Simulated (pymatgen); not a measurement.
# NiO seen with X-rays and with neutrons

NiO, cubic, space group Fm3̄m (No. 225); a = 4.172 Å. The two patterns below are simulations from the same structure, for X-rays of 1.1001 Å and neutrons of 1.909 Å (without magnetic scattering). The axis d doesn’t depend on the wavelength, so lines of the same planes stand at the same place.

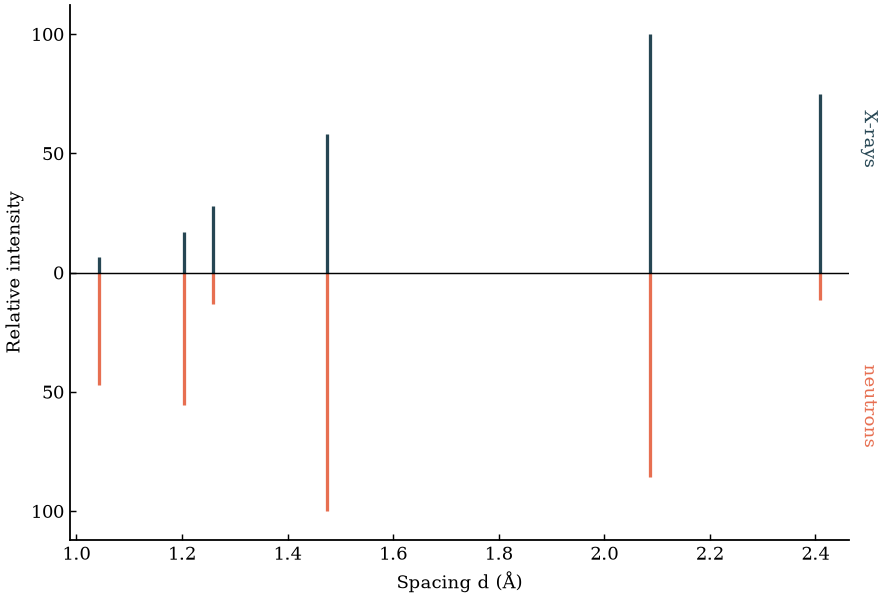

In the range that both cover, (200) (d = 2.086 Å) is the strongest line with X-rays and (220) (d = 1.475 Å) with neutrons. (220) goes from 58 % with X-rays to 100 % with neutrons. (111) goes from 75 % with X-rays to 12 % with neutrons. X-rays scatter from electrons, so Ni with 28 of them outweighs O with 8, and the atoms' scattering falls off towards small d. Neutrons scatter from nuclei, without such a fall-off, and with scattering lengths that have nothing to do with the number of electrons: 10.3 fm for Ni and 5.8 fm for O. The X-ray pattern was computed with a B factor of 0.4 Å², the neutron pattern with the atoms at rest. Both patterns are scaled to their strongest line in the range shown; lines under about 1 % are missing.

Measured cost of the runs behind these results (pymatgen, NiO), all on 1 thread of Arm Neoverse N1, shared host:

| run | wall time |
| --- | --- |
| X-ray powder pattern | 2.7 s |
| neutron powder pattern | 2.6 s |
